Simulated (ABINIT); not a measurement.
# Bands of Li₂O along high-symmetry lines

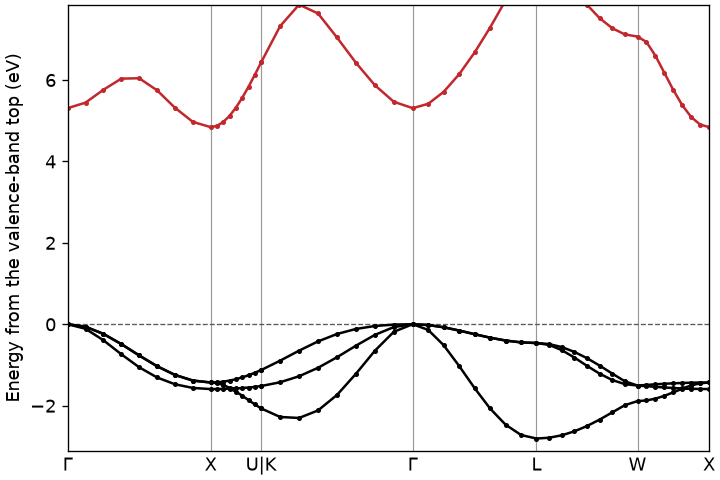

Li₂O, cubic, space group Fm3̄m (No. 225), with a = 4.610 Å. These bands were calculated in ABINIT with the LDA functional (a plane-wave cutoff of 980 eV). Dots are the computed points. Zero is the top of the valence band.

On the lines shown, the highest filled state is at Γ, the lowest empty one at X. That makes an indirect gap of 4.84 eV. Vertical transitions start at 5.31 eV, at Γ. The uppermost set of filled bands, three in number, spans 2.8 eV on these lines. LDA as a rule gives too small a gap, so the measured one is probably larger.

Measured cost of this study's runs, whether or not they are used above (ABINIT, LDA, Li2O, 3 atoms, cutoff 36 Ha), all on 4 MPI ranks of Arm Neoverse V1, shared host:

| run | k-mesh | wall time |
| --- | --- | --- |
| SCF | 8×8×8 | 6.8 s |
| bands | – | 4.9 s |

Each time is that of one step. Some steps read the files of earlier runs, which need not all be listed here.
